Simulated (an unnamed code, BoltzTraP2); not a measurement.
# Strain and the band edges of ZnSe (Stilleite)

Aim: how do the band edges of ZnSe (Stilleite) move and split under small strains?

Main program and level: unnamed code; DFT LDA, scalar-relativistic, plane waves, PAW.

### 1. Starting point

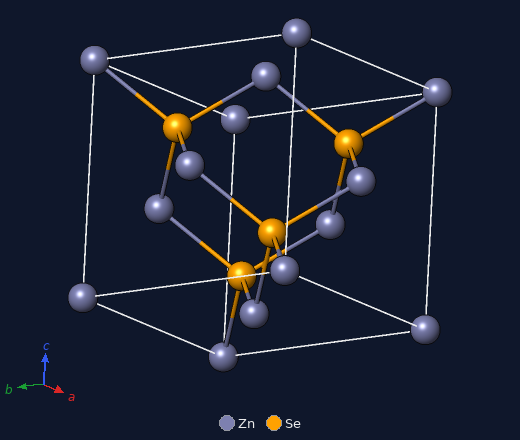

The cell as given, from a free direction (zinc blue, selenium orange). This picture shows the conventional cell, with its axes. Bonds to atoms that aren't drawn are left out. Some periodic images of atoms are drawn too.

### 2. The cell as tabulated

The cell keeps its given size, so that the results do not carry the functional's error in volume. Symmetry or small forces leave the ions in place.

Contents of input.yaml:

```yaml
crystal:
  lattice:
    - [0.0, 2.8338, 2.8338]
    - [2.8338, 0.0, 2.8338]
    - [2.8338, 2.8338, 0.0]
  atoms:
    - { symbol: Zn, position: [0.0, 0.0, 0.0] }
    - { symbol: Se, position: [0.75, 0.75, 0.75] }
kpoints:
  mp_grid: { grid: [8, 8, 8] }
hamiltonian:
  xc: lda
scf:
  occupations: { method: gaussian, width: 0.02 }
output:
  forces: true
  stress: true
  eigenvalues: true
  populations: true
```

Command:

```bash
$ dft run input.yaml --threads 4 --pin off --max-ram 9216MiB --backend cpu --events-out ev --progress --plain --runs-dir out
```

Numbers of over 12 decimals in the logs are rounded to 6 here.

What it wrote:

```text
Engine: dft, aarch64-unknown-linux-gnu
Pseudopotentials: kind: paw
Pseudopotential: Zn, paw, valence charge 12, recommended cutoff 420 eV (normal), Zn.paw
Pseudopotential: Se, paw, valence charge 16, recommended cutoff 420 eV (normal), Se.paw
Functional definition: SPW92
  exchange = slater_x
  correlation = pw_c
Crystal: 2 atoms, lattice volume = 45.513 Å³
Basis set: ecut = 420 eV, 893 PW (Γ)
[...]
k-point 1: bands = [... 10 lower, 0.1545, 5.0707, 6.3003, 6.3003, 8.5333, 12.0802, 12.4244, 12.4244]
  k-point 2: bands = [... 10 lower, 0.1559, 3.3368, 5.9731, 5.9731, 9.0120, 12.8032, 12.8032, 12.8548]
  k-point 28: bands = [... 10 lower, 0.4567, 1.7071, 3.6551, 3.7583, 11.8004, 11.8981, 13.2622, 14.0196]
--- Löwdin populations: 2 sites ---
  site symbol       q [e]
     0     Zn     10.7810
     1     Se     17.0164
  spilling = 0.007238 (of n_electrons = 28.000000)
[key lines of the parts left out:]
SCF converged after 6 iterations
Free energy (F): -8630.823861 eV
Fermi energy:    6.969911 eV
P = ⅓ Tr σ = -3.3952 GPa (-33.952 kbar)
```

It took 0.75 s on 4 threads of Arm Neoverse V2, shared host; peak memory 0.34 GiB; 2.4 s of CPU time.

Numbers from this step:

```yaml
free_energy: -8630.8239 eV
pressure: -3.395 GPa
energy_per_atom: -4315.4119 eV
volume_per_atom: 22.76 Å³
vbm_k: 0, 0, 0
cbm_k: 0, 0, 0
gap_on_the_ground_state_mesh: 1.032 eV
direct_gap_on_the_ground_state_mesh: 1.032 eV
```

At this level the gap is 1.03 eV on the k-mesh of the self-consistent run, which can miss the band edges.

### 3. Curvature at the band edges

Central differences along 13 directions give the curvature at each extremum. Two step lengths are used, which the caption names.

input.yaml, the sections that differ from step 2:

```yaml
scf:
  occupations: { method: gaussian, width: 0.01 }
  n_extra_bands: 8
output:
  eigenvalues: true
  eigenstates:
    kpoints:
      - [0.0, 0.0, 0.0]
      - [0.0, 0.003608106, 0.003608106]
      - [0.003608106, 0.0, 0.003608106]
      - [0.003608106, 0.003608106, 0.0]
      - [0.002551316, 0.002551316, 0.005102633]
      - [-0.002551316, 0.002551316, 0.0]
      - [0.002551316, 0.005102633, 0.002551316]
      - [-0.002551316, 0.0, 0.002551316]
      [... 98 more points cut here ...]
checkpoint:
  read: start.run
  write: ck
  compress: false
  write_wavefunctions: false
  write_every: 100000
# crystal, kpoints, hamiltonian: as in step 2
```

What it wrote:

```text
[...]
Crystal: 2 atoms, lattice volume = 45.513 Å³
Basis set: ecut = 420 eV, 893 PW (Γ)
Bands: 22, of which v1, the nominal top of the filled ones, is band 14 counted from 1 (13 counted from 0)
Symmetry: 24 space group operations
[...]
k-points: 29 of 512 (time reversal used)
[...]
--- Band table (eV; the first three rows and the last of 29) ---
  k-point 0: bands = [... 10 lower, 0.1559, 6.4538, 6.4538, 6.4538, 7.4855, 12.1702, 12.1702, 12.1702, ... 4 higher]
  k-point 1: bands = [... 10 lower, 0.1545, 5.0706, 6.3002, 6.3002, 8.5332, 12.0801, 12.4244, 12.4244, ... 4 higher]
  k-point 2: bands = [... 10 lower, 0.1558, 3.3367, 5.9731, 5.9731, 9.0119, 12.8032, 12.8032, 12.8548, ... 4 higher]
  k-point 28: bands = [... 10 lower, 0.4567, 1.7070, 3.6550, 3.7583, 11.8004, 11.8981, 13.2622, 14.0196, ... 4 higher]
[key lines of the parts left out:]
SCF converged after 2 iterations
Free energy (F): -8630.823861 eV
Fermi energy:    6.969717 eV
```

Run time: 2 s. Hardware: 4 threads; peak memory 0.33 GiB; 7.2 s of CPU time.

Numbers from this step:

```
gap                             : 1.032 eV
least direct gap at the extrema : 1.032 eV
```

Principal masses from central differences at 0.008 and 0.03 1/Å; none where several bands meet, where no mass tensor could be fitted or where the gap at the point is too small for a parabola. Band extrema:

| band | point | k1 | k2 | k3 | valleys in the zone | degeneracy | E - E_VBM (eV) | direct gap there (eV) | m1 (m_e) | m2 (m_e) | m3 (m_e) | DOS mass of one valley (m_e) | conductivity mass (m_e) | non-parabolicity (1/eV) |
| --- | --- | --- | --- | --- | --- | --- | --- | --- | --- | --- | --- | --- | --- | --- |
| conduction | Γ | 0 | 0 | 0 | 1 | 1 | 1.032 | 1.032 | 0.0785 | 0.0785 | 0.0785 | 0.0785 | 0.0785 | 0.98 |
| valence | Γ | 0 | 0 | 0 | 1 | 3 | 0 | 1.032 | - | - | - | - | - | - |

The refined gap is 1.032 eV, within a few meV of the value on the ground-state mesh. The valence top is threefold here, which spin–orbit coupling would split.

### 4. Strained cell: uniform, +0.5 %

Uniform scaling of the cell gives the volume potentials and the stiffness against it.

The cell differs from the one that the last finished run ended in (a 4.008 → 4.028 Å, b 4.008 → 4.028 Å, c 4.008 → 4.028 Å).

Contents of input.yaml:

```yaml
crystal:
  lattice:
    - [0.0, 2.847969, 2.847969]
    - [2.847969, 0.0, 2.847969]
    - [2.847969, 2.847969, 0.0]
  atoms:
    - { symbol: Zn, position: [0.0, 0.0, 0.0] }
    - { symbol: Se, position: [0.75, 0.75, 0.75] }
kpoints:
  mp_grid: { grid: [6, 6, 6] }
hamiltonian:
  xc: lda
scf:
  occupations: { method: gaussian, width: 0.01 }
  n_extra_bands: 8
output:
  forces: true
  stress: true
  eigenvalues: true
  eigenstates: { kpoints: [[0.0, 0.0, 0.0], [0.0, 0.0, 0.0]] }
  write_potential: true
  volumetric_format: npy
```

What it wrote:

```text
[...]
Crystal: 2 atoms, lattice volume = 46.199 Å³
Basis set: ecut = 420 eV, 893 PW (Γ)
Bands: 22, of which v1, the nominal top of the filled ones, is band 14 counted from 1 (13 counted from 0)
Symmetry: 24 space group operations
[...]
k-points: 16 of 216 (time reversal used)
[...]
k-point 0: bands = [... 10 lower, -0.0082, 6.2548, 6.2548, 6.2548, 7.2248, 11.9710, 11.9710, 11.9710, ... 4 higher]
  k-point 1: bands = [... 10 lower, -0.0099, 4.2958, 6.0065, 6.0065, 8.5609, 11.9726, 12.3663, 12.3663, ... 4 higher]
  k-point 2: bands = [... 10 lower, -0.0021, 2.1813, 5.5867, 5.5867, 8.7134, 12.6404, 12.6404, 13.5734, ... 4 higher]
  k-point 15: bands = [... 10 lower, 0.2534, 1.5527, 3.6565, 3.7369, 10.5802, 10.9063, 14.3213, 14.6687, ... 4 higher]
[key lines of the parts left out:]
SCF converged after 6 iterations
Free energy (F): -8630.801516 eV
Fermi energy:    6.739855 eV
P = ⅓ Tr σ = -4.1790 GPa (-41.790 kbar)
```

Run time: 0.67 s. Hardware: 4 threads; peak memory 0.32 GiB; 1.9 s of CPU time.

From the run's Fermi level; bands 1 to 14 are filled. Levels at the listed points:

| k1 | k2 | k3 | band 12 (eV) | band 13 (eV) | band 14 (eV) | band 15 (eV) | band 16 (eV) | band 17 (eV) |
| --- | --- | --- | --- | --- | --- | --- | --- | --- |
| 0 | 0 | 0 | -0.485 | -0.485 | -0.485 | 0.4849 | 5.231 | 5.231 |
| 0 | 0 | 0 | -0.485 | -0.485 | -0.485 | 0.4849 | 5.231 | 5.231 |

The pressure is -4.18 GPa.

The run ends at a pressure of -4.18 GPa.

### 5. Strained cell: uniform, -0.5 %

The same strain reversed: the difference of the two runs gives the linear term.

The cell differs from the one that the last finished run ended in (a 4.028 → 3.988 Å, b 4.028 → 3.988 Å, c 4.028 → 3.988 Å).

input.yaml: that of step 4 with these lines changed.

```diff
@@ -2,5 +2,5 @@
   lattice:
-    - [0.0, 2.847969, 2.847969]
-    - [2.847969, 0.0, 2.847969]
-    - [2.847969, 2.847969, 0.0]
+    - [0.0, 2.819631, 2.819631]
+    - [2.819631, 0.0, 2.819631]
+    - [2.819631, 2.819631, 0.0]
   atoms:
```

What it wrote:

```text
[...]
Crystal: 2 atoms, lattice volume = 44.834 Å³
Basis set: ecut = 420 eV, 893 PW (Γ)
Bands: 22, of which v1, the nominal top of the filled ones, is band 14 counted from 1 (13 counted from 0)
Symmetry: 24 space group operations
[...]
k-points: 16 of 216 (time reversal used)
[...]
k-point 0: bands = [... 10 lower, 0.3213, 6.6652, 6.6652, 6.6652, 7.7549, 12.3745, 12.3745, 12.3745, ... 4 higher]
  k-point 1: bands = [... 10 lower, 0.3194, 4.6714, 6.4029, 6.4029, 9.0729, 12.4193, 12.7853, 12.7853, ... 4 higher]
  k-point 2: bands = [... 10 lower, 0.3278, 2.4770, 5.9620, 5.9620, 9.1855, 13.0583, 13.0583, 14.1023, ... 4 higher]
  k-point 15: bands = [... 10 lower, 0.6036, 1.8217, 3.9469, 4.0142, 10.9719, 11.3875, 14.8310, 15.1606, ... 4 higher]
[key lines of the parts left out:]
SCF converged after 6 iterations
Free energy (F): -8630.830205 eV
Fermi energy:    7.210099 eV
P = ⅓ Tr σ = -2.5023 GPa (-25.023 kbar)
```

Run time: 0.67 s. Hardware: 4 threads; peak memory 0.32 GiB.

From the run's Fermi level; bands 1 to 14 are filled. Levels at the listed points:

| k1 | k2 | k3 | band 12 (eV) | band 13 (eV) | band 14 (eV) | band 15 (eV) | band 16 (eV) | band 17 (eV) |
| --- | --- | --- | --- | --- | --- | --- | --- | --- |
| 0 | 0 | 0 | -0.5449 | -0.5449 | -0.5449 | 0.5448 | 5.164 | 5.164 |
| 0 | 0 | 0 | -0.5449 | -0.5449 | -0.5449 | 0.5448 | 5.164 | 5.164 |

The pressure is -2.50 GPa.

The run ends at a pressure of -2.50 GPa.

### 6. Strained cell: along z, +0.5 %

A stretch along z lowers the symmetry: it can split degenerate edges and shift valleys on the z axis against those on x and y.

The cell differs from the one that the last finished run ended in (a 3.988 → 4.018 Å, b 3.988 → 4.018 Å, c 3.988 → 4.008 Å).

input.yaml: that of step 5 with these lines changed.

```diff
@@ -2,5 +2,5 @@
   lattice:
-    - [0.0, 2.819631, 2.819631]
-    - [2.819631, 0.0, 2.819631]
-    - [2.819631, 2.819631, 0.0]
+    - [0.0, 2.8338, 2.847969]
+    - [2.8338, 0.0, 2.847969]
+    - [2.8338, 2.8338, 0.0]
   atoms:
```

What it wrote:

```text
[...]
Crystal: 2 atoms, lattice volume = 45.741 Å³
Basis set: ecut = 420 eV, 893 PW (Γ)
Bands: 22, of which v1, the nominal top of the filled ones, is band 14 counted from 1 (13 counted from 0)
Symmetry: 8 space group operations
[...]
k-points: 30 of 216 (time reversal used)
[...]
k-point 0: bands = [... 10 lower, 0.1011, 6.3772, 6.3959, 6.3959, 7.3990, 12.1033, 12.1033, 12.1058, ... 4 higher]
  k-point 1: bands = [... 10 lower, 0.0992, 4.4193, 6.1281, 6.1455, 8.7294, 12.1188, 12.5027, 12.5069, ... 4 higher]
  k-point 2: bands = [... 10 lower, 0.1072, 2.2783, 5.6974, 5.7229, 8.8687, 12.7625, 12.7936, 13.7481, ... 4 higher]
  k-point 29: bands = [... 10 lower, 0.2742, 1.5643, 4.2243, 4.2243, 9.2263, 9.7447, 16.8161, 17.4388, ... 4 higher]
[key lines of the parts left out:]
SCF converged after 6 iterations
Free energy (F): -8630.812644 eV
Fermi energy:    6.897492 eV
P = ⅓ Tr σ = -3.6490 GPa (-36.490 kbar)
```

Elapsed: 0.99 s, on 4 threads; peak memory 0.34 GiB; 3.2 s of CPU time.

From the run's Fermi level; bands 1 to 14 are filled. Levels at the listed points:

| k1 | k2 | k3 | band 12 (eV) | band 13 (eV) | band 14 (eV) | band 15 (eV) | band 16 (eV) | band 17 (eV) |
| --- | --- | --- | --- | --- | --- | --- | --- | --- |
| 0 | 0 | 0 | -0.5203 | -0.5016 | -0.5016 | 0.5015 | 5.206 | 5.206 |
| 0 | 0 | 0 | -0.5203 | -0.5016 | -0.5016 | 0.5015 | 5.206 | 5.206 |

The run ends at a pressure of -3.65 GPa.

### 7. Strained cell: along z, -0.5 %

The same strain reversed: the difference of the two runs gives the linear term.

The cell differs from the one that the last finished run ended in (a 4.018 → 3.998 Å, b 4.018 → 3.998 Å, γ 59.8 → 60.2°).

input.yaml: that of step 6 with these lines changed.

```diff
@@ -2,4 +2,4 @@
   lattice:
-    - [0.0, 2.8338, 2.847969]
-    - [2.8338, 0.0, 2.847969]
+    - [0.0, 2.8338, 2.819631]
+    - [2.8338, 0.0, 2.819631]
     - [2.8338, 2.8338, 0.0]
```

What it wrote:

```text
[...]
Crystal: 2 atoms, lattice volume = 45.286 Å³
Basis set: ecut = 420 eV, 893 PW (Γ)
Bands: 22, of which v1, the nominal top of the filled ones, is band 14 counted from 1 (13 counted from 0)
Symmetry: 8 space group operations
[...]
k-points: 30 of 216 (time reversal used)
[...]
k-point 0: bands = [... 10 lower, 0.2110, 6.5203, 6.5203, 6.5388, 7.5757, 12.2370, 12.2394, 12.2394, ... 4 higher]
  k-point 1: bands = [... 10 lower, 0.2090, 4.5445, 6.2603, 6.2777, 8.9001, 12.2677, 12.6416, 12.6475, ... 4 higher]
  k-point 2: bands = [... 10 lower, 0.2171, 2.3769, 5.8224, 5.8481, 9.0260, 12.9017, 12.9330, 13.9244, ... 4 higher]
  k-point 29: bands = [... 10 lower, 0.3956, 1.6965, 4.2893, 4.2893, 9.3119, 9.8188, 17.0887, 17.6399, ... 4 higher]
[key lines of the parts left out:]
SCF converged after 6 iterations
Free energy (F): -8630.822216 eV
Fermi energy:    7.057282 eV
P = ⅓ Tr σ = -3.0903 GPa (-30.903 kbar)
```

Wall time 1 s (4 threads); peak memory 0.34 GiB; 3.2 s of CPU time.

From the run's Fermi level; bands 1 to 14 are filled. Levels at the listed points:

| k1 | k2 | k3 | band 12 (eV) | band 13 (eV) | band 14 (eV) | band 15 (eV) | band 16 (eV) | band 17 (eV) |
| --- | --- | --- | --- | --- | --- | --- | --- | --- |
| 0 | 0 | 0 | -0.537 | -0.537 | -0.5184 | 0.5184 | 5.18 | 5.182 |
| 0 | 0 | 0 | -0.537 | -0.537 | -0.5184 | 0.5184 | 5.18 | 5.182 |

The run ends at a pressure of -3.09 GPa.

(Part 1 of 2 ends here.)

[Launcher and loader lines and one remark on files are left out of these logs.]

[Logs are printed without paths, hosts, clocks, repeated set-up lines and the standing remarks that a program may print on its own settings, such as how far it seeks lower states.]

[Hosts, paths, dates, database ids (printed as entryN), source tags and the programs' standing remarks are cut or masked in the printed files.]
